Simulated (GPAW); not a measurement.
# HgSe: what the settings do to the optical spectrum

Aim: to see which settings the spectrum of HgSe depends on, and what each costs.

Method: DFT, LDA, plane-wave PAW (GPAW data sets), scalar-relativistic, RPA, optical limit, in GPAW 26.7.0.

### Step 1. The structure

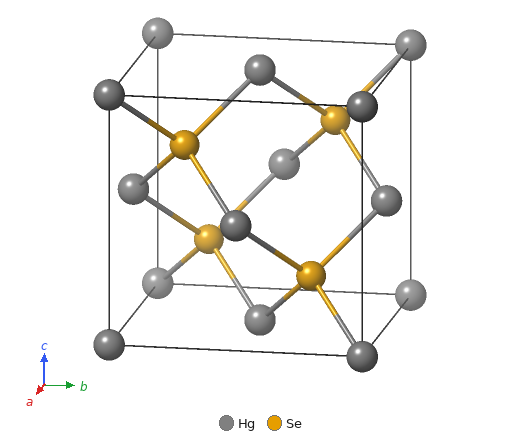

The cell as given, slightly off an axis (mercury grey, selenium orange). This picture shows the conventional cell, with its axes. Bonds to atoms that aren't drawn are left out. Some periodic images of atoms are drawn too.

### Step 2. Ground state

First the ground state: is it a metal or has it a gap?

This step: DFT, LDA, plane-wave PAW (GPAW data sets), scalar-relativistic, ground state (GPAW 26.7.0).

gs.py

```python
from ase import Atoms
from ase.dft.bandgap import bandgap
from gpaw import GPAW, PW, FermiDirac

atoms = Atoms(['Hg', 'Se'],
              cell=[[0.000000000000, 3.039000000000, 3.039000000000],
                    [3.039000000000, 0.000000000000, 3.039000000000],
                    [3.039000000000, 3.039000000000, 0.000000000000]],
              scaled_positions=[[0.000000000000, 0.000000000000, 0.000000000000],
                                [0.750000000000, 0.750000000000, 0.750000000000]],
              pbc=[True, True, True])
atoms.calc = GPAW(mode=PW(400), xc='LDA', kpts={'size': (6, 6, 6), 'gamma': True},
                  occupations=FermiDirac(0.05), maxiter=150, txt='gs.txt')
print('energy (eV)', atoms.get_potential_energy())
print('Fermi level (eV)', atoms.calc.get_fermi_level())
print('valence electrons', atoms.calc.get_number_of_electrons())
print('gap (eV)', bandgap(atoms.calc, output=None)[0])
print('direct gap (eV)', bandgap(atoms.calc, direct=True, output=None)[0])
atoms.calc.write('gs.gpw')
```

Started as:

```console
$ OMP_NUM_THREADS=1 python gs.py
```

Numbers of over 12 decimals in the logs are rounded to 6 here.

The program printed:

```text
__  _  _
 | _ |_)|_||  |
 |__||  | ||/\| - 26.7.0

Versions:
  Python: 3.12.14
  ASE:    3.29.0
  Numpy:  2.5.5
  Scipy:  1.18.1
  Libxc:  7.0.0

Input parameters:
  mode=PW(ecut=400.0),
  kpts=MonkhorstPack(size=(6, 6, 6), gamma=True),
  maxiter=150,
  occupations=Occupations(name='fermi-dirac', width=0.05, fixmagmom=False),
  xc=XC(name='LDA')

Diagonalizing LCAO Hamiltonian
Converting LCAO to pw mode

[...]
| band index |      eig [eV] | occ [0-2] |
|          0 |       -58.947 |     2.000 |
|        ... |               |           |
|          5 |        -3.137 |     2.000 |
|          6 |        -3.137 |     2.000 |
[...]
|         14 |         9.551 |     0.000 |
|         15 |         9.551 |     0.000 |

No gap
No difference between direct/indirect transitions

--- standard output ---
energy (eV) -6.228152
Fermi level (eV) 4.185021
valence electrons 24.0
gap (eV) 0.0
direct gap (eV) 0.0
[key lines of the parts left out:]
Converged in 9 steps
Free energy:      -6.228645
dipole moment: (-17.592301, -17.592301, -17.592301)  # |e|*Ang
```

Run time: 5.6 s. Hardware: 1 thread of Arm Neoverse V1, shared host; peak memory 0.13 GiB.

Read-outs, printed or worked out from the files:

- energy: -6.228 eV
- Fermi energy: 4.185 eV
- electrons: 24

There are states at the Fermi level within the smearing, so the occupations stay smeared and the carriers get a Drude term.

### Step 3. Bands for the response

At the fixed density, many empty bands are solved on the mesh of the response, since the spectrum sums over them.

This step: DFT, LDA, plane-wave PAW (GPAW data sets), scalar-relativistic, bands at fixed density (GPAW 26.7.0).

nscf.py

```python
from ase.dft.bandgap import bandgap
from gpaw import GPAW, FermiDirac

calc = GPAW('gs.gpw').fixed_density(kpts={'size': (13, 13, 13), 'gamma': True}, nbands=47, convergence={'bands': 41},
                                    occupations=FermiDirac(0.05), txt='nscf.txt')
print('gap (eV)', bandgap(calc, output=None)[0])
print('direct gap (eV)', bandgap(calc, direct=True, output=None)[0])
print('top band over the Fermi level (eV)', min(calc.get_eigenvalues(kpt=k)[40] for k in range(len(calc.get_ibz_k_points()))) - calc.get_fermi_level())
calc.write('full.gpw', mode='all')
```

Started as:

```console
$ OMP_NUM_THREADS=1 python nscf.py
```

The program printed:

```text
Diagonalizing LCAO Hamiltonian
Converting LCAO to pw mode
convergence criteria:
- Maximum integral of absolute [eigenst]ate change: 4e-08 eV^2 / valence electron
maximum number of iterations: 150

SCF iterations
|iter     |      energy | eigst |  dens |
|iter:   1||             | +3.42 |       |
|iter:   2||             | +2.06 |       |
|iter:   3||             | +1.05 |       |
[...]
|iter:  11||             | -6.17 |       |
|iter:  12||             | -6.86 |       |
|iter:  13||             | -7.53c|       |
SCF steps: 13
  __  _  _
 | _ |_)|_||  |
 |__||  | ||/\| - 26.7.0

Versions:
  Python: 3.12.14
  ASE:    3.29.0
  Numpy:  2.5.5
  Scipy:  1.18.1
  Libxc:  7.0.0

Input parameters:
  mode=PW(ecut=400.0),
  convergence={'bands': 41},
  gpts=array([20, 20, 20]),
  kpts=MonkhorstPack(size=(13, 13, 13), gamma=True),
  maxiter=150,
  nbands=47,
  occupations=Occupations(name='fermi-dirac', width=0.05, fixmagmom=False),
  parallel={},
  xc=XC(name='LDA')

--- standard output ---
gap (eV) 0.0
direct gap (eV) 0.0
top band over the Fermi level (eV) 31.751740
```

The job ended after 76 s (1 thread; peak memory 0.22 GiB).

### Step 4. Dielectric function, RPA

Transitions between filled and empty bands, summed over the zone, give the optical response, so mesh, band count and broadening shape it.

The induced potential is part of this response.

This step: DFT, LDA, plane-wave PAW (GPAW data sets), scalar-relativistic, RPA, optical limit (GPAW 26.7.0).

df.py

```python
from gpaw.response.df import DielectricFunction

df = DielectricFunction('full.gpw', frequencies={'type': 'nonlinear', 'domega0': 0.03, 'omega2': 8},
                        ecut=50,
                        eta=0.1,
                        nbands=41,
                        rate=0.05,
                        txt='df.txt')
for direction in ['x']:
    df.get_dielectric_function(xc='RPA', direction=direction, filename=f'df_{direction}.csv')
```

Started as:

```console
$ OMP_NUM_THREADS=1 python df.py
```

The program printed:

```text
Using integrator: PointIntegrator
NonLinearFrequencyDescriptor(from 0.000 to 98.221 eV, 539 points)
Nonperiodic BCs:  [False False False]
Using integrator: PointIntegrator
NonLinearFrequencyDescriptor(from 0.000 to 98.221 eV, 539 points)
Nonperiodic BCs:  [False False False]
Using integrator: PointIntegrator

Calculating chi0 body with:
    Ground state adapter containing:
    Number of spins: 1
    Number of kpoints: 2197
    Number of irreducible kpoints: 84
    Number of completely occupied states: 10
    Number of partially occupied states: 13

[...]
Integral kind: spectral function wings

Calculating drude chi0 with:
    Number of frequency points:539
    Plasma frequency decay rate: 0.05 eV

    Ground state adapter containing:
    Number of spins: 1
    Number of kpoints: 2197
    Number of irreducible kpoints: 84
    Number of completely occupied states: 10
    Number of partially occupied states: 13

Symmetries of q_c:
    Direct symmetries (Uq -> q): 24
    Indirect symmetries (TUq -> q): 24
In total 48 allowed symmetries.

84 groups of equivalent kpoints. 96.176604% reduction.

Integral kind: intraband
Plasma frequency:
[[0.32+0.j 0.  +0.j 0.  -0.j]
 [0.  +0.j 0.32+0.j 0.  -0.j]
 [0.  -0.j 0.  -0.j 0.32+0.j]]
```

Run time: 13 s. Hardware: 1 thread; peak memory 0.31 GiB.

Read-outs, printed or worked out from the files:

| Quantity | Value |
| --- | --- |
| centre of weight of the strongest loss peak in the window | 16.13 eV |

The Im ε, E ∥ x has structure finer than the step of the table below, so its rows give means over 1 eV, whole bins alone (the curve runs from 0.305 to 25.0 eV). Peaks (eV: height): 0.4: 11.5, 0.7: 6.83, 1.3: 8.56, 1.8: 10.8, 2.4: 10.1, 5.1: 8.80, 6.6: 6.02.

Sum at mesh points, not converged in k. Im ε, E ∥ x against photon energy; means over each step:

| photon energy (eV) | Im ε, E ∥ x |
| --- | --- |
| 1 | 5.99 |
| 2 | 8.45 |
| 3 | 6.47 |
| 4 | 4.73 |
| 5 | 7.39 |
| 6 | 4.60 |
| 7 | 5.17 |
| 8 | 3.52 |
| 9 | 2.09 |
| 10 | 1.96 |
| 11 | 1.32 |
| 12 | 1.04 |
| 13 | 1.02 |
| 14 | 0.751 |
| 15 | 0.571 |
| 16 | 0.593 |
| 17 | 0.460 |
| 18 | 0.531 |
| 19 | 0.577 |
| 20 | 0.467 |
| 21 | 0.430 |
| 22 | 0.351 |
| 23 | 0.342 |
| 24 | 0.321 |

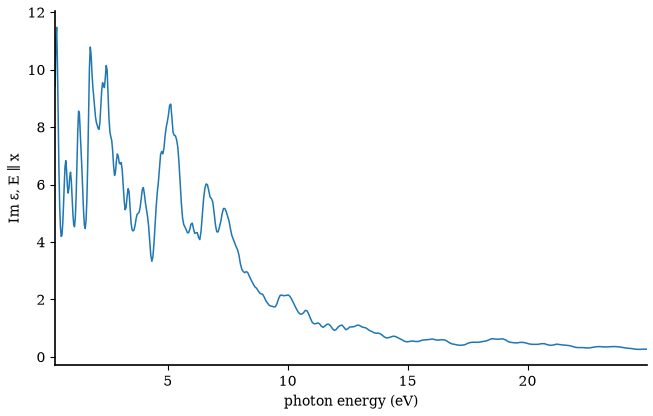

Im ε, E ∥ x against photon energy.

### Step 5. Carrier damping, 0.01 eV

The carriers' scattering rate is a typed number in the Drude term.

df.py, as its differences from that of step 4:

```diff
@@ -6,3 +6,3 @@
                         nbands=41,
-                        rate=0.05,
+                        rate=0.01,
                         txt='df.txt')
```

Started as:

```console
$ OMP_NUM_THREADS=1 python df.py
```

The program printed:

```text
Using integrator: PointIntegrator
NonLinearFrequencyDescriptor(from 0.000 to 98.221 eV, 539 points)
Nonperiodic BCs:  [False False False]
Using integrator: PointIntegrator
NonLinearFrequencyDescriptor(from 0.000 to 98.221 eV, 539 points)
Nonperiodic BCs:  [False False False]
Using integrator: PointIntegrator

Calculating chi0 body with:
    Ground state adapter containing:
    Number of spins: 1
    Number of kpoints: 2197
    Number of irreducible kpoints: 84
    Number of completely occupied states: 10
    Number of partially occupied states: 13

[...]
Integral kind: spectral function wings

Calculating drude chi0 with:
    Number of frequency points:539
    Plasma frequency decay rate: 0.01 eV

    Ground state adapter containing:
    Number of spins: 1
    Number of kpoints: 2197
    Number of irreducible kpoints: 84
    Number of completely occupied states: 10
    Number of partially occupied states: 13

Symmetries of q_c:
    Direct symmetries (Uq -> q): 24
    Indirect symmetries (TUq -> q): 24
In total 48 allowed symmetries.

84 groups of equivalent kpoints. 96.176604% reduction.

Integral kind: intraband
Plasma frequency:
[[0.32+0.j 0.  +0.j 0.  -0.j]
 [0.  +0.j 0.32+0.j 0.  -0.j]
 [0.  -0.j 0.  -0.j 0.32+0.j]]
```

Wall time 13 s (1 thread); peak memory 0.31 GiB.

The Im ε has structure finer than the step of the table below, so its rows give means over 2 eV, whole bins alone (the curve runs from 0.305 to 25.0 eV). Peaks (eV: height): base run 0.4: 11.5, 0.7: 6.83, 1.3: 8.56, 1.8: 10.8, 2.4: 10.1, 5.1: 8.80, 6.6: 6.02; carrier damping, 0.01 eV 0.4: 11.3, 0.7: 6.81, 1.3: 8.55, 1.8: 10.8, 2.4: 10.1, 5.1: 8.80, 6.6: 6.02.

The runs together. The Im ε by photon energy; means over each step:

```csv
photon energy (eV),base run,"carrier damping, 0.01 eV"
2,7.61,7.61
4,5.52,5.52
6,5.65,5.65
8,3.54,3.54
10,1.82,1.82
12,1.07,1.07
14,0.774,0.774
16,0.557,0.557
18,0.526,0.526
20,0.476,0.476
22,0.365,0.365
```

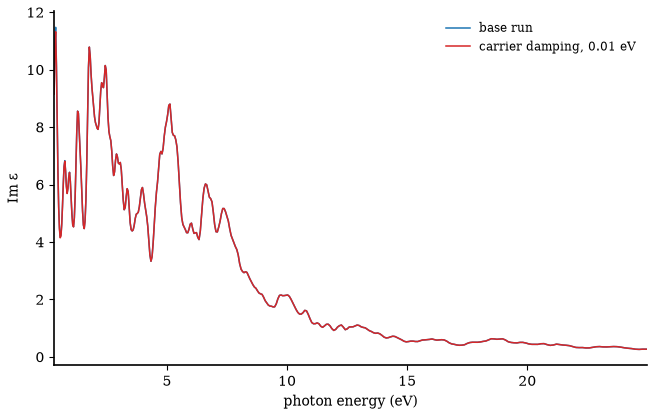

Im ε against photon energy.

The centre of weight of the strongest loss peak stays at 16.1 eV, at about the same cost with the bands' step included (this step alone took 13 s, against 13 s).

### Step 6. Fewer bands

Transitions reach only as high as the empty bands summed, and the bands left out also lower the static response.

df.py, as its differences from that of step 5:

```diff
@@ -5,4 +5,4 @@
                         eta=0.1,
-                        nbands=41,
-                        rate=0.01,
+                        nbands=21,
+                        rate=0.05,
                         txt='df.txt')
```

Started as:

```console
$ OMP_NUM_THREADS=1 python df.py
```

The program printed:

```text
Using integrator: PointIntegrator
NonLinearFrequencyDescriptor(from 0.000 to 79.533 eV, 519 points)
Nonperiodic BCs:  [False False False]
Using integrator: PointIntegrator
NonLinearFrequencyDescriptor(from 0.000 to 79.533 eV, 519 points)
Nonperiodic BCs:  [False False False]
Using integrator: PointIntegrator

Calculating chi0 body with:
    Ground state adapter containing:
    Number of spins: 1
    Number of kpoints: 2197
    Number of irreducible kpoints: 84
    Number of completely occupied states: 10
    Number of partially occupied states: 13

[...]
Integral kind: spectral function wings

Calculating drude chi0 with:
    Number of frequency points:519
    Plasma frequency decay rate: 0.05 eV

    Ground state adapter containing:
    Number of spins: 1
    Number of kpoints: 2197
    Number of irreducible kpoints: 84
    Number of completely occupied states: 10
    Number of partially occupied states: 13

Symmetries of q_c:
    Direct symmetries (Uq -> q): 24
    Indirect symmetries (TUq -> q): 24
In total 48 allowed symmetries.

84 groups of equivalent kpoints. 96.176604% reduction.

Integral kind: intraband
Plasma frequency:
[[0.32+0.j 0.  +0.j 0.  -0.j]
 [0.  +0.j 0.32+0.j 0.  -0.j]
 [0.  -0.j 0.  -0.j 0.32+0.j]]
```

It took 8.5 s on 1 thread; peak memory 0.3 GiB.

The runs together. Im ε against photon energy; read off at these points:

```csv
photon energy (eV),base run,fewer bands
0.4,10.1,10.1
1.3,8.51,8.47
2.0,8.28,8.22
2.4,9.78,9.71
4.0,5.79,5.70
5.1,8.78,8.58
6.0,4.64,4.55
8.0,3.38,3.48
10.0,2.15,2.23
12.0,0.945,-
14.0,0.713,-
16.0,0.618,-
18.0,0.514,-
20.0,0.467,-
22.0,0.333,-
24.0,0.322,-
```

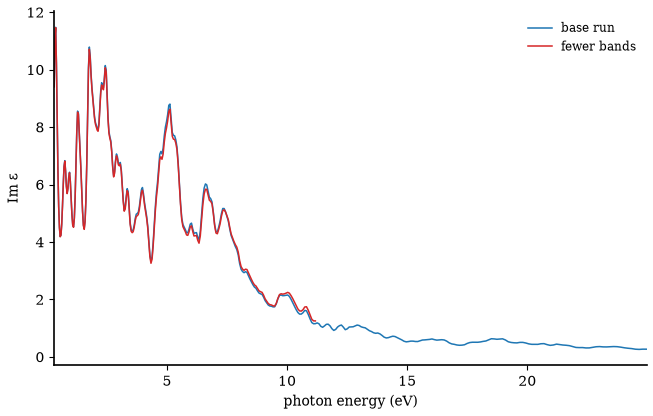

Im ε against photon energy.

### Step 7. Coarser mesh, 8×8×8

The spectrum is a sum over the zone, so the mesh is the first thing to converge.

This step: DFT, LDA, plane-wave PAW (GPAW data sets), scalar-relativistic, bands at fixed density (GPAW 26.7.0).

nscf.py, as its differences from that of step 3:

```diff
@@ -3,3 +3,3 @@
 
-calc = GPAW('gs.gpw').fixed_density(kpts={'size': (13, 13, 13), 'gamma': True}, nbands=47, convergence={'bands': 41},
+calc = GPAW('gs.gpw').fixed_density(kpts={'size': (8, 8, 8), 'gamma': True}, nbands=47, convergence={'bands': 41},
                                     occupations=FermiDirac(0.05), txt='nscf.txt')
```

Started as:

```console
$ OMP_NUM_THREADS=1 python nscf.py
```

The program printed:

```text
Diagonalizing LCAO Hamiltonian
Converting LCAO to pw mode
convergence criteria:
- Maximum integral of absolute [eigenst]ate change: 4e-08 eV^2 / valence electron
maximum number of iterations: 150

SCF iterations
|iter     |      energy | eigst |  dens |
|iter:   1||             | +3.42 |       |
|iter:   2||             | +2.06 |       |
|iter:   3||             | +1.04 |       |
[...]
|iter:  11||             | -6.29 |       |
|iter:  12||             | -7.00 |       |
|iter:  13||             | -7.59c|       |
SCF steps: 13
  __  _  _
 | _ |_)|_||  |
 |__||  | ||/\| - 26.7.0

Versions:
  Python: 3.12.14
  ASE:    3.29.0
  Numpy:  2.5.5
  Scipy:  1.18.1
  Libxc:  7.0.0

Input parameters:
  mode=PW(ecut=400.0),
  convergence={'bands': 41},
  gpts=array([20, 20, 20]),
  kpts=MonkhorstPack(size=(8, 8, 8), gamma=True),
  maxiter=150,
  nbands=47,
  occupations=Occupations(name='fermi-dirac', width=0.05, fixmagmom=False),
  parallel={},
  xc=XC(name='LDA')

--- standard output ---
gap (eV) 0.0
direct gap (eV) 0.0
top band over the Fermi level (eV) 31.723667
```

Wall time 27 s (1 thread); peak memory 0.17 GiB.

### Step 8. Dielectric function on the coarser mesh, 8×8×8

This step: DFT, LDA, plane-wave PAW (GPAW data sets), scalar-relativistic, RPA, optical limit (GPAW 26.7.0).

df.py, as its differences from that of step 6:

```diff
@@ -5,3 +5,3 @@
                         eta=0.1,
-                        nbands=21,
+                        nbands=41,
                         rate=0.05,
```

Started as:

```console
$ OMP_NUM_THREADS=1 python df.py
```

The program printed:

```text
Using integrator: PointIntegrator
NonLinearFrequencyDescriptor(from 0.000 to 97.120 eV, 538 points)
Nonperiodic BCs:  [False False False]
Using integrator: PointIntegrator
NonLinearFrequencyDescriptor(from 0.000 to 97.120 eV, 538 points)
Nonperiodic BCs:  [False False False]
Using integrator: PointIntegrator

Calculating chi0 body with:
    Ground state adapter containing:
    Number of spins: 1
    Number of kpoints: 512
    Number of irreducible kpoints: 29
    Number of completely occupied states: 10
    Number of partially occupied states: 13

[...]
Integral kind: spectral function wings

Calculating drude chi0 with:
    Number of frequency points:538
    Plasma frequency decay rate: 0.05 eV

    Ground state adapter containing:
    Number of spins: 1
    Number of kpoints: 512
    Number of irreducible kpoints: 29
    Number of completely occupied states: 10
    Number of partially occupied states: 13

Symmetries of q_c:
    Direct symmetries (Uq -> q): 24
    Indirect symmetries (TUq -> q): 24
In total 48 allowed symmetries.

29 groups of equivalent kpoints. 94.3359375% reduction.

Integral kind: intraband
Plasma frequency:
[[0.3+0.j 0. +0.j 0. -0.j]
 [0. +0.j 0.3+0.j 0. -0.j]
 [0. -0.j 0. -0.j 0.3+0.j]]
```

Wall time 6.8 s (1 thread); peak memory 0.3 GiB.

Read-outs, printed or worked out from the files:

```
centre of weight of the strongest loss peak in the window : 16.29 eV
```

The sum runs over mesh points 0.22 Å⁻¹ apart with no interpolation, so peaks are partly noise of the mesh, and the Drude plasma energy, a sum over the Fermi surface, isn't converged.

The Im ε has structure finer than the step of the table below, so its rows give means over 1 eV, whole bins alone (the curve runs from 0.305 to 25.0 eV). Peaks (eV: height): base run 0.4: 11.5, 0.7: 6.83, 1.3: 8.56, 1.8: 10.8, 2.4: 10.1, 5.1: 8.80, 6.6: 6.02; dielectric function on the coarser mesh, 8×8×8 0.7: 21.6, 1.5: 17.2, 1.9: 11.1, 2.3: 10.5, 3.0: 9.89, 4.2: 8.27, 5.0: 9.41.

The runs together. Im ε against photon energy; means over each step:

```
photon energy (eV)  base run  dielectric function on the coarser mesh, 8×8×8
                 1      5.99                                            9.13
                 2      8.45                                            9.04
                 3      6.47                                            6.47
                 4      4.73                                            5.21
                 5      7.39                                            6.70
                 6      4.60                                            4.90
                 7      5.17                                            5.05
                 8      3.52                                            3.45
                 9      2.09                                            2.13
                10      1.96                                            1.95
                11      1.32                                            1.30
                12      1.04                                            1.08
                13      1.02                                            1.02
                14     0.751                                           0.732
                15     0.571                                           0.605
                16     0.593                                           0.575
                17     0.460                                           0.454
                18     0.531                                           0.546
                19     0.577                                           0.579
                20     0.467                                           0.451
                21     0.430                                           0.437
                22     0.351                                           0.364
                23     0.342                                           0.326
                24     0.321                                           0.318
```

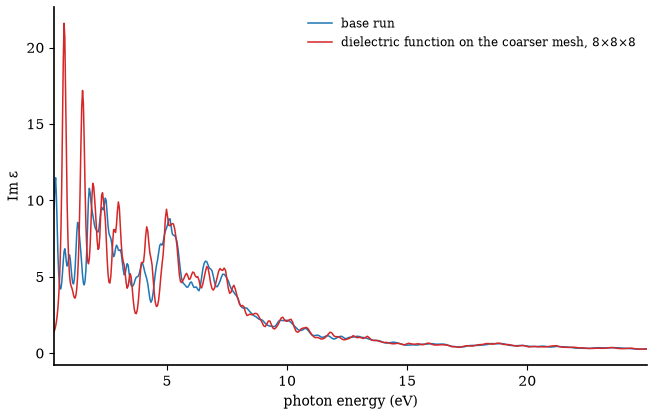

Im ε, plotted against photon energy.

The centre of weight of the strongest loss peak goes from 16.1 to 16.3 eV, in 38 % of the base run's time with the bands' step included (this step alone took 6.8 s, against 13 s).

### Step 9. Results

```json
{"centre of weight of the strongest loss peak in the window, first axis": "16.1 eV"}
```

The centre of weight of the loss peak changes by under 1 % in “dielectric function on the coarser mesh, 8×8×8” and “carrier damping, 0.01 eV”. The carriers' damping of 0.05 eV is typed, not computed; it shapes the response at the lowest energies. Spin-orbit coupling is left out although heavy atoms are present. In this version of GPAW the matrix elements of the optical limit are incomplete, which can lower ε − 1 by up to a tenth where first-row anions or d states rule, and shift it by more in d metals. GPAW's carrier term has the form −ωp²/(ω + i·rate)², which damps like twice the rate and fails at low energy, so the curves leave the lowest energies out. In the base run the sum runs over mesh points 0.14 Å⁻¹ apart with no interpolation, so peaks are partly noise of the mesh, and the Drude plasma energy, a sum over the Fermi surface, isn't converged.

[Machine, clock and banner lines and Python warnings are left out of the logs.]

[Logs are printed without paths, hosts, clocks, repeated set-up lines and the standing remarks that a program may print on its own settings, such as how far it seeks lower states.]

[Hosts, paths, dates, database ids (printed as entryN), source tags and the programs' standing remarks are cut or masked in the printed files.]
